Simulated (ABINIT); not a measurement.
Two runs on PtS2 (P-3m1).

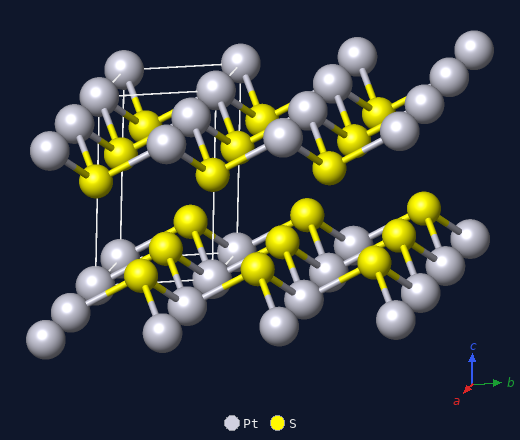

The structure (platinum light grey, sulfur yellow). Bonds to atoms that aren't drawn are left out. 3×3×1 cells are drawn. Some periodic images of atoms are drawn too.

```xyz
3
Lattice="3.5487 0.0000 0.0000 -1.7744 3.0733 0.0000 0.0000 0.0000 5.5971" Properties=species:S:1:pos:R:3 pbc="T T T"
Pt    0.0000    0.0000    0.0000
S     1.7744    1.0244    4.3638
S     0.0000    2.0489    1.2332
```

The cell and positions are those that the Materials Project relaxed with its own functionals (PBE, PBE+U or r2SCAN), kept fixed. Spin-orbit coupling is left out unless a run names it.

The first (ABINIT, G0W0 on LDA, norm-conserving files, 3×3×2 mesh, 89 bands, screening to 130.6 eV, Godby-Needs plasmon pole) moved the gap on the mesh from 1.45 eV to 2.54 eV.

What gap does the second give (ABINIT, evGW on LDA, norm-conserving files, 3×3×2 mesh, 89 bands, screening to 130.6 eV, Godby-Needs plasmon pole, carried to self-consistency)?

2.77 eV, that is +0.23 eV from the first. Updating W too weakens the screening and widens the gap further.

A denser mesh or path gives a starting gap of 1.17 eV: the GW mesh misses a band edge, so its gaps are not the fundamental one.

The 3×3×2 mesh is coarse for this cell, which bears on the long-range parts of exchange and screening.

Measured cost of this study's runs, whether or not they are used above (ABINIT, LDA, PtS2, 3 atoms, cutoff 34 Ha), all on 4 MPI ranks of Arm Neoverse V1, shared host:

| run | k-mesh | bands | screening cutoff | frequencies | runs | wall time |
| --- | --- | --- | --- | --- | --- | --- |
| SCF | 6×6×4 | – | – | – | 1 | 23 s |
| states at fixed density | 3×3×2 | 97 | – | – | 1 | 29 s |
| screening | 3×3×2 | 89 | 4.8 Ha | plasmon pole | 1 | 14 s |
| G0W0 self-energy | 3×3×2 | 89 | 4.8 Ha | plasmon pole | 1 | 5.8 s |
| screening, one cycle | 3×3×2 | 89 | 4.8 Ha | plasmon pole | 4 | 7.2 to 9.7 s each |
| evGW self-energy, one cycle | 3×3×2 | 89 | 4.8 Ha | plasmon pole | 2 | 43 s each |

Each time is that of one step. Some steps read the files of earlier runs, which need not all be listed here.

[Paths, hosts, dates, memory and timing lines, banners, echoed tables and standing remarks are left out of the program output.]

[Logs are printed without paths, hosts, clocks, repeated set-up lines and the standing remarks that a program may print on its own settings, such as how far it seeks lower states.]

[Runs of the session that timed out or met a known fault of the program may be left out.]

[Hosts, paths, dates, database ids (printed as entryN), source tags and the programs' standing remarks are cut or masked in the printed files.]

[G0W0 gaps are taken among the corrected bands and points alone; a level outside them can change the order at an edge.]

[Where the unnamed code stands beside ABINIT at settings called matched, ABINIT's density can come from a denser mesh and the files from another edition; pairs whose starting gaps differed by over 0.03 eV were left out, so agreement reads better than it is.]
